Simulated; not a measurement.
# Al$_{48}$MoCl$_{2}$O$_{2}$: geometry relaxation (part 1 of 4)

- system: Al$_{48}$MoCl$_{2}$O$_{2}$ (slab, 53 atoms in the cell)
- method: DFT PBE+D3(BJ), scalar-relativistic, plane waves, PAW, no spin polarisation

The structure derives from an entry of the Crystallography Open Database. The input holds or restrains some coordinates. Forces given for the steps count only the free coordinates. It belongs to a series of runs on one base structure; here: 1 MoO2Cl2 a cell, tilted, over a bridge Al-Al site.

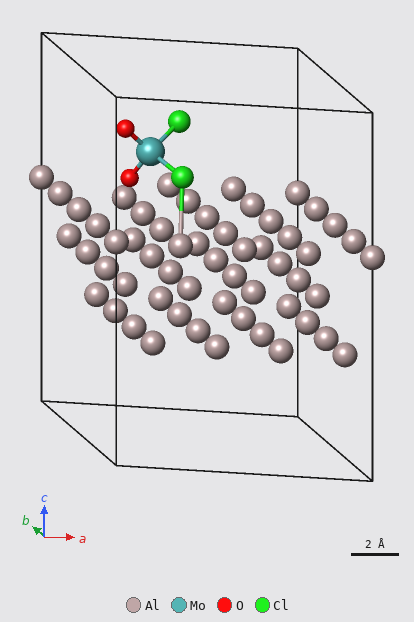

*The input geometry (ball-and-stick view of the cell of the calculation, with the vacuum cut short, seen slightly off an axis). An atom can appear more than once, as a periodic image.*

Summary:

| quantity | value |
| --- | --- |
| outcome | converged under the restraints of the input |
| electrons treated | 184 |
| free energy | −34054.7095 eV |
| work function, top face | 4.75 eV |
| work function, bottom face | 3.91 eV |
| Fermi energy | −0.415 eV |
| gap on the k-point mesh | none (metallic) |
| final volume | 2758.08 Å³ |
| work function (upper face) | 4.75 eV |
| largest force (length of the vector) at the end, held atoms and coordinates included | 0.055 eV/Å |
| hardware | 4 threads of Intel Xeon (Sapphire Rapids), 16 GiB of memory available, shared host |
| wall time | 13 min (CPU time 50 min) |
| peak memory | 8.2 GiB |

Remarks:

The program warns: the exchange-correlation potential is rough where the density is thin.

Input:
```yaml
crystal:
  lattice:
    - [11.2648492812, 0.0, 0.0]
    - [-5.6324246406, 9.7556456474, 0.0]
    - [0.0, 0.0, 25.0972554614]
  atoms:
    - { symbol: Al, position: [0.1666666667, 0.0833333333, 0.3187599541] }
    - { symbol: Al, position: [0.1666666667, 0.3333333333, 0.3187599541] }
    - { symbol: Al, position: [0.1666666667, 0.5833333333, 0.3187599541] }
    - { symbol: Al, position: [0.1666666667, 0.8333333333, 0.3187599541] }
    - { symbol: Al, position: [0.4166666667, 0.0833333333, 0.3187599541] }
    - { symbol: Al, position: [0.4166666667, 0.3333333333, 0.3187599541] }
    - { symbol: Al, position: [0.4166666667, 0.5833333333, 0.3187599541] }
    - { symbol: Al, position: [0.4166666667, 0.8333333333, 0.3187599541] }
    - { symbol: Al, position: [0.6666666667, 0.0833333333, 0.3187599541] }
    - { symbol: Al, position: [0.6666666667, 0.3333333333, 0.3187599541] }
    - { symbol: Al, position: [0.6666666667, 0.5833333333, 0.3187599541] }
    - { symbol: Al, position: [0.6666666667, 0.8333333333, 0.3187599541] }
    - { symbol: Al, position: [0.9166666667, 0.0833333333, 0.3187599541] }
    - { symbol: Al, position: [0.9166666667, 0.3333333333, 0.3187599541] }
    - { symbol: Al, position: [0.9166666667, 0.5833333333, 0.3187599541] }
    - { symbol: Al, position: [0.9166666667, 0.8333333333, 0.3187599541] }
    - { symbol: Al, position: [0.3333333333, 0.1666666667, 0.4103806389] }
    - { symbol: Al, position: [0.3333333333, 0.4166666667, 0.4103806389] }
    - { symbol: Al, position: [0.3333333333, 0.6666666667, 0.4103806389] }
    - { symbol: Al, position: [0.3333333333, 0.9166666667, 0.4103806389] }
    - { symbol: Al, position: [0.5833333333, 0.1666666667, 0.4103806389] }
    - { symbol: Al, position: [0.5833333333, 0.4166666667, 0.4103806389] }
    - { symbol: Al, position: [0.5833333333, 0.6666666667, 0.4103806389] }
    - { symbol: Al, position: [0.5833333333, 0.9166666667, 0.4103806389] }
    - { symbol: Al, position: [0.8333333333, 0.1666666667, 0.4103806389] }
    - { symbol: Al, position: [0.8333333333, 0.4166666667, 0.4103806389] }
    - { symbol: Al, position: [0.8333333333, 0.6666666667, 0.4103806389] }
    - { symbol: Al, position: [0.8333333333, 0.9166666667, 0.4103806389] }
    - { symbol: Al, position: [0.0833333333, 0.1666666667, 0.4103806389] }
    - { symbol: Al, position: [0.0833333333, 0.4166666667, 0.4103806389] }
    - { symbol: Al, position: [0.0833333333, 0.6666666667, 0.4103806389] }
    - { symbol: Al, position: [0.0833333333, 0.9166666667, 0.4103806389] }
    - { symbol: Al, position: [0.5, 0.25, 0.5020013237] }
    - { symbol: Al, position: [0.5, 0.5, 0.5020013237] }
    - { symbol: Al, position: [0.5, 0.75, 0.5020013237] }
    - { symbol: Al, position: [0.5, 0.0, 0.5020013237] }
    - { symbol: Al, position: [0.75, 0.25, 0.5020013237] }
    - { symbol: Al, position: [0.75, 0.5, 0.5020013237] }
    - { symbol: Al, position: [0.75, 0.75, 0.5020013237] }
    - { symbol: Al, position: [0.75, 0.0, 0.5020013237] }
    - { symbol: Al, position: [0.0, 0.25, 0.5020013237] }
    - { symbol: Al, position: [0.0, 0.5, 0.5020013237] }
    - { symbol: Al, position: [0.0, 0.75, 0.5020013237] }
    - { symbol: Al, position: [0.0, 0.0, 0.5020013237] }
    - { symbol: Al, position: [0.25, 0.25, 0.5020013237] }
    - { symbol: Al, position: [0.25, 0.5, 0.5020013237] }
    - { symbol: Al, position: [0.25, 0.75, 0.5020013237] }
    - { symbol: Al, position: [0.25, 0.0, 0.5020013237] }
    - { symbol: Mo, position: [0.1951329492, 0.2120627737, 0.6423035175] }
    - { symbol: O, position: [0.0726074332, 0.1264277293, 0.6892090447] }
    - { symbol: O, position: [0.125, 0.25, 0.589660311] }
    - { symbol: Cl, position: [0.2811760414, 0.0793920033, 0.6145235875] }
    - { symbol: Cl, position: [0.3652160789, 0.4081441741, 0.6777137639] }
basis:
  ecutwfc: 420
kpoints:
  mp_grid: { grid: [2, 2, 1] }
hamiltonian:
  xc: pbe
  dispersion: d3bj
scf:
  occupations: { method: gaussian, width: 0.1 }
output:
  forces: true
  eigenvalues: true
  write_density: true
  write_potential: true
  elf: true
  volumetric_format: npy
relax:
  adjacent_minimum: "off"
  f_tol: 0.04
  max_steps: 100
  constraints: [{ sites: [0, 1, 2, 3, 4, 5, 6, 7, 8, 9, 10, 11, 12, 13, 14, 15] }]
efield:
  axis: 3
  dipole_correction: true
  ramp_width: 0.04
```

Launch command:
```bash
dft run input.yaml --threads 4 --pin off --max-ram 12288MiB --backend cpu --events-out ev --progress --plain --runs-dir out
```

Output:
```
Engine: dft, x86_64-unknown-linux-gnu
Pseudopotentials: kind: paw
Pseudopotential: Al, paw, valence charge 3, recommended cutoff 420 eV (normal), Al.paw
Pseudopotential: Mo, paw, valence charge 14, recommended cutoff 420 eV (normal), Mo.paw
Pseudopotential: O, paw, valence charge 6, recommended cutoff 420 eV (normal), O.paw
Pseudopotential: Cl, paw, valence charge 7, recommended cutoff 420 eV (normal), Cl.paw
Functional definition: PBE
  parameter kappa = 0.804
  parameter beta = 0.06672455060314922
  exchange = pbe_x(kappa = kappa, mu = beta*pi^2/3)
  correlation = pbe_c(beta = beta)
Crystal: 53 atoms, lattice volume = 2758.085 Å³
Basis set: ecut = 420 eV, 53813 PW (Γ), exchange–correlation on 160×160×360 points (8 copies of the dense FFT grid, shifted against one another)
Bands: 145, of which v1, the nominal top of the filled ones, is band 92 counted from 1 (91 counted from 0)
Symmetry: 1 space group operations
Space group: P1 (ITA 1), of the structure as read, at distance tolerance 1.4e-4 Å
k-points: 4
Non-local potential: Al, projectors of the file, l = 0: 2, l = 1: 2, l = 2: 1
Non-local potential: Mo, projectors of the file, l = 0: 3, l = 1: 2, l = 2: 2, l = 3: 1
Non-local potential: O, projectors of the file, l = 0: 2, l = 1: 2, l = 2: 1
Non-local potential: Cl, projectors of the file, l = 0: 2, l = 1: 2, l = 2: 2
PAW form: soft (Blöchl's): semilocal exchange-correlation on the pseudo side does not see the compensation charge
PAW one-centre angular grid: Al, 110 points (default); XC on 64 Gauss nodes
PAW one-centre angular grid: Mo, 590 points (default); XC on 64 Gauss nodes
PAW one-centre angular grid: O, 110 points (default); XC on 64 Gauss nodes
PAW one-centre angular grid: Cl, 110 points (default); XC on 64 Gauss nodes
Initial density: superposition of atomic densities (neutral atoms: chi_scale 0, normalization atom), corrected by the library's trained network
Initial wavefunctions: pseudopotential atomic-orbital guess
Functional: x = pbe(κ = 0.804, μ = 0.2195149727645171), c = pbe(β = 0.06672455060314922)
SCF iter   1: F=—  HF=-34054.152113 eV  |F-HF|=—  |Δ(HF+E_count)|=         —  Δρ=3.71e-3  dr2=1.86e0  ethr=1.77e-3  p=-0.367 e·Å  D=-2.41e-2 V/Å  ΔV_dip=0.60 eV  dr2_dipole=7.32e-4  V_vac-E_F(+/−)=4.56/3.96 eV  ⟨swp⟩=13.2  Hψ=3852  notcnv=0  defer=1
efield: sawtooth ramp at fractional position 0.9840 (placed from the atoms, in the widest stretch of the axis that holds none; the zero of the levels goes with the place), width 0.0400; the density the first Hamiltonian is built on has a dipole p = -0.367 e·Å; the dipole correction subtracts the counter field D = -2.41e-2 V/Å, which shifts the + side's vacuum level by +0.60 eV against the − side's; the planar-averaged density in the ramp window peaks in size at 1.0e-5 e/Å³
preconditioner: auto → LDOS  [metal: Δε(μ)=0.070 eV  Ē_g=6.398 eV  σ=0.100 eV  W_gap=0.35  n_scr=246 (ndim 8)  ℏωp=9.2 eV  f_vac=0.574  D(μ)=12.53/eV (n_scr^D=36)  β→1.0]
SCF iter   2: F=—  HF=-34054.240282 eV  |F-HF|=—  |Δ(HF+E_count)|=   8.82e-2  Δρ=4.53e-3  dr2=4.29e0  ethr=1.01e-3  p=-0.411 e·Å  D=-2.69e-2 V/Å  ΔV_dip=0.68 eV  dr2_dipole=3.41e-1  V_vac-E_F(+/−)=4.47/3.79 eV  ⟨swp⟩=3.2  Hψ=1032  notcnv=0  defer=159  recentre
SCF iter   3: F=—  HF=-34053.889263 eV  |F-HF|=—  |Δ(HF+E_count)|=   3.51e-1  Δρ=1.44e-3  dr2=1.29e-1  ethr=1.01e-3  p=-0.385 e·Å  D=-2.53e-2 V/Å  ΔV_dip=0.63 eV  dr2_dipole=9.37e-3  V_vac-E_F(+/−)=4.54/3.90 eV  ⟨swp⟩=2.0  Hψ=686  notcnv=0  defer=159
SCF iter   4: F=—  HF=-34053.882733 eV  |F-HF|=—  |Δ(HF+E_count)|=   6.53e-3  Δρ=5.15e-4  dr2=2.46e-2  ethr=7.03e-5  p=-0.398 e·Å  D=-2.61e-2 V/Å  ΔV_dip=0.66 eV  dr2_dipole=2.24e-3  V_vac-E_F(+/−)=4.51/3.85 eV  ⟨swp⟩=2.0  Hψ=951  notcnv=0  defer=155
SCF iter   5: F=—  HF=-34053.882424 eV  |F-HF|=—  |Δ(HF+E_count)|=   3.09e-4  Δρ=3.23e-4  dr2=7.89e-3  ethr=1.34e-5  p=-0.399 e·Å  D=-2.62e-2 V/Å  ΔV_dip=0.66 eV  dr2_dipole=7.55e-5  V_vac-E_F(+/−)=4.52/3.86 eV  ⟨swp⟩=2.8  Hψ=807  notcnv=0  defer=155
SCF iter   6: F=—  HF=-34053.882863 eV  |F-HF|=—  |Δ(HF+E_count)|=   4.39e-4  Δρ=1.68e-4  dr2=2.53e-3  ethr=4.29e-6  p=-0.400 e·Å  D=-2.62e-2 V/Å  ΔV_dip=0.66 eV  dr2_dipole=4.70e-4  V_vac-E_F(+/−)=4.53/3.87 eV  ⟨swp⟩=2.5  Hψ=709  notcnv=0  defer=155
SCF iter   7: F=—  HF=-34053.882783 eV  |F-HF|=—  |Δ(HF+E_count)|=   7.95e-5  Δρ=6.89e-5  dr2=2.50e-4  ethr=1.37e-6  p=-0.400 e·Å  D=-2.63e-2 V/Å  ΔV_dip=0.66 eV  dr2_dipole=1.58e-5  V_vac-E_F(+/−)=4.53/3.87 eV  ⟨swp⟩=2.0  Hψ=435  notcnv=0  defer=155
SCF iter   8: F=—  HF=-34053.882942 eV  |F-HF|=—  |Δ(HF+E_count)|=   1.59e-4  Δρ=3.62e-5  dr2=1.13e-4  ethr=1.36e-7  p=-0.399 e·Å  D=-2.62e-2 V/Å  ΔV_dip=0.66 eV  dr2_dipole=5.95e-6  V_vac-E_F(+/−)=4.53/3.87 eV  ⟨swp⟩=2.2  Hψ=726  notcnv=0  defer=155
SCF iter   9: F=-34053.882965 eV  HF=-34053.882958 eV  |F-HF|=7.36e-6  |Δ(HF+E_count)|=   1.57e-5  Δρ=1.33e-5  dr2=8.81e-6  ethr=2.17e-8  p=-0.399 e·Å  D=-2.61e-2 V/Å  ΔV_dip=0.66 eV  dr2_dipole=2.70e-7  V_vac-E_F(+/−)=4.53/3.87 eV  ⟨swp⟩=44.8  Hψ=7557  notcnv=0
SCF 1 converged in 9 iterations: F = -34053.882965 eV  dr2 = 8.81e-6
  greatest PAW one-centre occupation: 0.999 electrons in one spin orbital (limit 2), on the Mo atom at site 48 (counted from 0), in its partial waves of l = 0
relax step   1: F+E_penalty+E_count = -34053.88296547 eV  Δ(F+E_penalty+E_count) = +0.000e0 eV  max|allowed force component| = 2.295e0 eV/Å  Δτ_max = 0.0000 Å  (9 SCF iters, dr2 threshold 4.00e-5 eV, accepted)
Initial density: handed on by an earlier stage of this run
Initial wavefunctions: those handed on with the density
iter 1 solved again at ethr=2.93e-4 eV; its pass at ethr=3.10e-3 eV (dr2=5.38e-1 eV) is discarded
SCF iter   1: F=—  HF=-34054.167721 eV  |F-HF|=—  |Δ(HF+E_count)|=         —  Δρ=5.12e-3  dr2=5.41e-1  ethr=2.93e-4  p=-0.399 e·Å  D=-2.61e-2 V/Å  ΔV_dip=0.66 eV  dr2_dipole=1.36e-2  V_vac-E_F(+/−)=4.54/3.89 eV  ⟨swp⟩=1.5  Hψ=2377  notcnv=0  defer=91
efield: sawtooth ramp at fractional position 0.9840 (handed on by an earlier solve), width 0.0400; the density the first Hamiltonian is built on has a dipole p = -0.399 e·Å; the dipole correction subtracts the counter field D = -2.61e-2 V/Å, which shifts the + side's vacuum level by +0.66 eV against the − side's; the planar-averaged density in the ramp window peaks in size at 2.1e-7 e/Å³
preconditioner: auto → LDOS  [metal: Δε(μ)=0.086 eV  Ē_g=6.362 eV  σ=0.100 eV  W_gap=0.43  n_scr=246 (ndim 8)  ℏωp=9.2 eV  f_vac=0.575  D(μ)=16.07/eV (n_scr^D=50)  β→1.0]
SCF iter   2: F=—  HF=-34054.083382 eV  |F-HF|=—  |Δ(HF+E_count)|=   8.43e-2  Δρ=2.66e-3  dr2=2.35e-1  ethr=2.93e-4  p=-0.419 e·Å  D=-2.75e-2 V/Å  ΔV_dip=0.69 eV  dr2_dipole=1.73e-2  V_vac-E_F(+/−)=4.57/3.88 eV  ⟨swp⟩=3.0  Hψ=1058  notcnv=0  defer=91
SCF iter   3: F=—  HF=-34054.035022 eV  |F-HF|=—  |Δ(HF+E_count)|=   4.84e-2  Δρ=6.93e-4  dr2=2.17e-2  ethr=1.28e-4  p=-0.426 e·Å  D=-2.80e-2 V/Å  ΔV_dip=0.70 eV  dr2_dipole=5.55e-4  V_vac-E_F(+/−)=4.58/3.87 eV  ⟨swp⟩=2.5  Hψ=829  notcnv=0  defer=91
SCF iter   4: F=—  HF=-34054.032559 eV  |F-HF|=—  |Δ(HF+E_count)|=   2.46e-3  Δρ=3.36e-4  dr2=5.06e-3  ethr=1.18e-5  p=-0.427 e·Å  D=-2.80e-2 V/Å  ΔV_dip=0.70 eV  dr2_dipole=2.11e-5  V_vac-E_F(+/−)=4.58/3.87 eV  ⟨swp⟩=2.0  Hψ=908  notcnv=0  defer=106
SCF iter   5: F=—  HF=-34054.032457 eV  |F-HF|=—  |Δ(HF+E_count)|=   1.02e-4  Δρ=2.53e-4  dr2=4.46e-3  ethr=2.75e-6  p=-0.430 e·Å  D=-2.82e-2 V/Å  ΔV_dip=0.71 eV  dr2_dipole=6.00e-4  V_vac-E_F(+/−)=4.58/3.87 eV  ⟨swp⟩=2.0  Hψ=771  notcnv=0  defer=107
SCF iter   6: F=—  HF=-34054.032322 eV  |F-HF|=—  |Δ(HF+E_count)|=   1.35e-4  Δρ=1.70e-4  dr2=1.62e-3  ethr=2.42e-6  p=-0.433 e·Å  D=-2.84e-2 V/Å  ΔV_dip=0.71 eV  dr2_dipole=1.76e-5  V_vac-E_F(+/−)=4.59/3.87 eV  ⟨swp⟩=1.5  Hψ=471  notcnv=0  defer=107
SCF iter   7: F=—  HF=-34054.032273 eV  |F-HF|=—  |Δ(HF+E_count)|=   4.87e-5  Δρ=5.66e-5  dr2=2.78e-4  ethr=8.81e-7  p=-0.434 e·Å  D=-2.85e-2 V/Å  ΔV_dip=0.72 eV  dr2_dipole=5.49e-5  V_vac-E_F(+/−)=4.59/3.87 eV  ⟨swp⟩=2.0  Hψ=721  notcnv=0  defer=107
SCF iter   8: F=—  HF=-34054.032375 eV  |F-HF|=—  |Δ(HF+E_count)|=   1.01e-4  Δρ=1.91e-5  dr2=1.51e-5  ethr=1.51e-7  p=-0.435 e·Å  D=-2.86e-2 V/Å  ΔV_dip=0.72 eV  dr2_dipole=3.03e-7  V_vac-E_F(+/−)=4.59/3.87 eV  ⟨swp⟩=2.0  Hψ=735  notcnv=0  defer=107
SCF iter   9: F=-34054.032393 eV  HF=-34054.032393 eV  |F-HF|=1.83e-7  |Δ(HF+E_count)|=   1.84e-5  Δρ=8.15e-6  dr2=3.66e-6  ethr=8.22e-9  p=-0.435 e·Å  D=-2.86e-2 V/Å  ΔV_dip=0.72 eV  dr2_dipole=1.04e-10  V_vac-E_F(+/−)=4.59/3.87 eV  ⟨swp⟩=41.2  Hψ=7155  notcnv=0
SCF 2 converged in 9 iterations: F = -34054.032393 eV  dr2 = 3.66e-6
[... from here on the iterations of each SCF are left out, up to the last one ...]
relax step   2: F+E_penalty+E_count = -34054.03239319 eV  Δ(F+E_penalty+E_count) = -1.494e-1 eV  max|allowed force component| = 4.876e-1 eV/Å  Δτ_max = 0.1948 Å  (9 SCF iters, dr2 threshold 1.00e-4 eV, accepted)
[... from here on the SCF iterations and repeated set-up lines of each step are left out, up to the last step ...]
SCF 3 converged in 8 iterations: F = -34054.054716 eV  dr2 = 5.68e-6
relax step   3: F+E_penalty+E_count = -34054.05471572 eV  Δ(F+E_penalty+E_count) = -2.232e-2 eV  max|allowed force component| = 5.176e-1 eV/Å  Δτ_max = 0.1201 Å  (8 SCF iters, dr2 threshold 1.49e-5 eV, accepted)
SCF 4 converged in 7 iterations: F = -34054.084536 eV  dr2 = 5.65e-6
relax step   4: F+E_penalty+E_count = -34054.08453613 eV  Δ(F+E_penalty+E_count) = -2.982e-2 eV  max|allowed force component| = 3.346e-1 eV/Å  Δτ_max = 0.1071 Å  (7 SCF iters, dr2 threshold 1.67e-5 eV, accepted)
SCF 5 converged in 8 iterations: F = -34054.167410 eV  dr2 = 1.41e-5
relax step   5: F+E_penalty+E_count = -34054.16740972 eV  Δ(F+E_penalty+E_count) = -8.287e-2 eV  max|allowed force component| = 3.864e-1 eV/Å  Δτ_max = 0.1949 Å  (8 SCF iters, dr2 threshold 4.68e-5 eV, accepted)
SCF 6 converged in 8 iterations: F = -34054.259535 eV  dr2 = 7.19e-6
relax step   6: F+E_penalty+E_count = -34054.25953458 eV  Δ(F+E_penalty+E_count) = -9.212e-2 eV  max|allowed force component| = 5.691e-1 eV/Å  Δτ_max = 0.2000 Å  (8 SCF iters, dr2 threshold 6.24e-5 eV, accepted)
SCF 7 converged in 7 iterations: F = -34054.431233 eV  dr2 = 3.72e-5
```
